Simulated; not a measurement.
**BH3Br (doublet): one geometry, many settings at distance Br1–H2 along a hydrogen transfer = 2.112 Å**

Aim: run BH3Br (doublet) at one geometry under a spread of methods and options, and see what each costs and gives.

The runs use an electronic-structure code, Gaussian basis; the settings change from run to run.

8 further runs of the same task are left out: 2 for a mislabelled method, 6 that didn't finish.

## (1) The system

The geometry derives from fragments relaxed apart (PBE0/def2-TZVP) and kept rigid, so it is no stationary point. A hydrogen atom is moved between rigid fragments. No spin-orbit coupling is included. The filled d shell of Br may be among the frozen orbitals whatever the setting's name suggests; the logs give the count.

5 atoms, charge 0, spin multiplicity 2.

Atoms are counted from 1 here; the program's logs count them from 0.

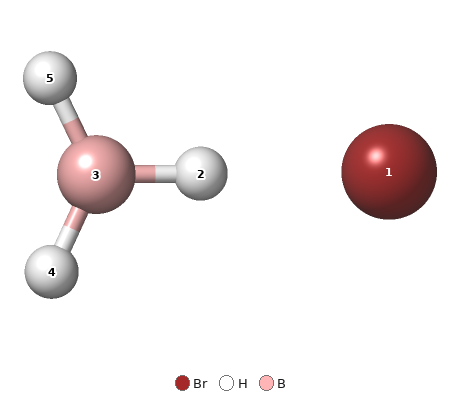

The structure; bromine red, hydrogen white, boron pink; atoms are numbered from 1 in the order of the file.

## (2) MP2 on ROHF/cc-pVDZ

Input file in.yaml:

```yaml
crystal:
  periodic: [false, false, false]
  atoms:
    - {symbol: Br, position_ang: [-0.482754, 0.000000, 0.000000]}
    - {symbol: H, position_ang: [1.629246, 0.000000, 0.000000]}
    - {symbol: B, position_ang: [2.799246, 0.000000, 0.000000]}
    - {symbol: H, position_ang: [3.308319, 0.000000, 1.077008]}
    - {symbol: H, position_ang: [3.308319, 0.000000, -1.077008]}
basis:
  gaussian: {orbitals: cc-pVDZ}
magnetization: {spin_polarized: false, initial_magnetization: 1}
correlation: {method: mp2, electrons: valence}
accuracy: high
scf: {lower_state_search: off}
output: {forces: true}
```

The run is started by

```console
$ dft run in.yaml --threads 1 --pin off --events-out ev --progress --plain --max-ram 2393MiB
```

The program printed (excerpt; [...] marks lines left out):

```text
Functional definition: HF
  name "HF"
  cite "Fock, Z. Phys. 61, 126 (1930) doi:10.1007/BF01340294"
  parent pbe
[...]
1128 factors; integrals over basis functions are off by at most 4.9e-9 eV
[...]
mean field -70715.38589238 eV, -2598.7424989347 hartree, gradient 1.5e-8 eV, S^2 0.750000; 0 other end points of the search recorded, 0 dependent functions left out
10 core orbitals not correlated: weight in the atoms' cores, before any rotation towards them, 1.000 or more for the frozen orbitals, at most 0.000 for the correlated occupied ones
reference -70715.38589238 eV, -2598.7424989347 hartree; 12, 11 occupied and 34, 35 virtual orbitals, 1128 factors
second order -5.58996893 eV of doubles, -0.07117085 eV of singles
[...]
Total energy: -70721.04703215 eV, -2598.9505419843 hartree
Atom 0 at    -0.482754     0.000000     0.000000 Å, force    -0.388684     0.000000    -0.000000 eV/Å
Atom 1 at     1.629246     0.000000     0.000000 Å, force    -1.042265    -0.000000    -0.000000 eV/Å
Atom 2 at     2.799246     0.000000     0.000000 Å, force     0.556797     0.000000     0.000000 eV/Å
Atom 3 at     3.308319     0.000000     1.077008 Å, force     0.437076     0.000000     0.058000 eV/Å
Atom 4 at     3.308319     0.000000    -1.077008 Å, force     0.437076    -0.000000    -0.058000 eV/Å
Dipole moment:     0.211321     0.000000    -0.000000 e Å
Checks for a lower state left out: starts, cluster_reference, orbital_swaps, neighbouring_geometries, increment
```

Run time: 3.8 s. Hardware: 1 thread of Arm Neoverse V1, shared host.

## (3) CCSD(T) on UHF/def2-SVP

Changes to in.yaml since step 2:

```diff
@@ -9,7 +9,4 @@
 basis:
-  gaussian: {orbitals: cc-pVDZ}
-magnetization: {spin_polarized: false, initial_magnetization: 1}
-correlation: {method: mp2, electrons: valence}
-accuracy: high
-scf: {lower_state_search: off}
-output: {forces: true}
+  gaussian: {orbitals: def2-SVP}
+magnetization: {spin_polarized: true, initial_magnetization: 1}
+correlation: {method: ccsd_t, electrons: outside_noble_gas}
```

The command is unchanged.

The program printed (excerpt; [...] marks lines left out):

```text
Functional definition: HF
  name "HF"
  cite "Fock, Z. Phys. 61, 126 (1930) doi:10.1007/BF01340294"
  parent pbe
[...]
604 factors; integrals over basis functions are off by at most 1.4e-3 eV
[...]
mean field -70707.15764146 eV, -2598.4401162908 hartree, gradient 3.7e-6 eV, S^2 0.758833; 13 other end points of the search recorded, 0 dependent functions left out
determinant -70707.15764146 eV, -2598.4401162908 hartree, with singles and doubles -70713.50827913 eV, -2598.6734979208 hartree
determinant -70706.61099776 eV, -2598.4200275054 hartree, with singles and doubles -70712.93869655 eV, -2598.6525661470 hartree
determinant -70706.59429590 eV, -2598.4194137232 hartree, with singles and doubles -70712.92327591 eV, -2598.6519994486 hartree
15 core orbitals not correlated: weight in the atoms' cores, before any rotation towards them, 1.000 or more for the frozen orbitals, at most 0.000 for the correlated occupied ones
reference -70707.15764146 eV, -2598.4401162908 hartree; 7, 6 occupied and 39, 40 virtual orbitals, 604 factors
second order -5.33959924 eV of doubles, -0.00000000 eV of singles
cycle   1  -6.35065793 eV  change   -2.0e-5 eV  update   3.7e-4
[...]
cycle   7  -6.35071147 eV  change   -1.3e-6 eV  update   1.7e-6
perturbative correction -0.09591100 eV, -0.0035246642 hartree
Total energy: -70713.60426393 eV, -2598.6770252969 hartree
```

Run time: 7 s. Hardware: 1 thread of Arm Neoverse V1, shared host.

From the report: ⟨S²⟩ of the determinant 0.759 (pure doublet: 0.75); correlation -6.4466 eV; T1 0.009; largest double amplitude 0.04.

## (4) CISD/cc-pVDZ

Changes to in.yaml since step 3:

```diff
@@ -9,4 +9,4 @@
 basis:
-  gaussian: {orbitals: def2-SVP}
-magnetization: {spin_polarized: true, initial_magnetization: 1}
-correlation: {method: ccsd_t, electrons: outside_noble_gas}
+  gaussian: {orbitals: cc-pVDZ}
+magnetization: {spin_polarized: false, initial_magnetization: 1}
+correlation: {active_space: {ras: {orbitals: [11, 1, 34], electrons: 23, max_holes: 2, max_particles: 2}, fixed_orbitals: true}}
```

Launched as before.

The program printed:

```text
Functional definition: HF
  name "HF"
  cite "Fock, Z. Phys. 61, 126 (1930) doi:10.1007/BF01340294"
  parent pbe
  exchange = exact_x
  correlation = 0
574 factors; integrals over basis functions are off by at most 1.2e-3 eV
mean field evaluation 1: about -70713.4650 eV, gradient 1.3e1 eV
mean field evaluation 2: about -70713.4778 eV, gradient 1.3e1 eV
mean field evaluation 4: about -70715.2718 eV, gradient 2.6e0 eV
mean field evaluation 8: about -70715.3855 eV, gradient 1.7e-1 eV
mean field evaluation 16: about -70714.7765 eV, gradient 3.6e0 eV
mean field evaluation 32: about -70714.8960 eV, gradient 4.1e-1 eV
mean field evaluation 64: about -70714.8506 eV, gradient 1.6e-2 eV
mean field evaluation 96: about -70714.8329 eV, gradient 1.2e-5 eV
mean field -70715.38586917 eV, -2598.7424980820 hartree, gradient 6.7e-7 eV, S^2 0.750000; 13 other end points of the search recorded, 0 dependent functions left out
reference -70715.38586917 eV, -2598.7424980820 hartree; 22, 21 occupied and 34, 35 virtual orbitals, 574 factors
state -70721.50647438 eV, -2598.9674261746 hartree
Total energy: -70721.50647438 eV, -2598.9674261746 hartree
```

Run time: 28 s. Hardware: 1 thread of Arm Neoverse V1, shared host.

From the report: 93,076 determinants.

## (5) All runs side by side

| level | correlated | functions | energy (eV) | time |
| --- | --- | --- | --- | --- |
| MP2 on ROHF/cc-pVDZ | valence | 56 | -70721.0470 | 3.8 s |
| CCSD(T) on UHF/def2-SVP | outside noble gas | 61 | -70713.6043 | 7 s |
| CISD/cc-pVDZ | valence | 56 | -70721.5065 | 28 s |

## (6) Outcome

| quantity | value |
| --- | --- |
| runs | 3 |
| quickest | MP2 on ROHF/cc-pVDZ, 3.8 s |
| slowest | CISD/cc-pVDZ, 28 s |

**Reading.** Total energies in different bases, with other cores or another treatment of relativity can't be set against each other. CISD/cc-pVDZ took 7 times as long as MP2 on ROHF/cc-pVDZ; the jobs differ in more than the method.
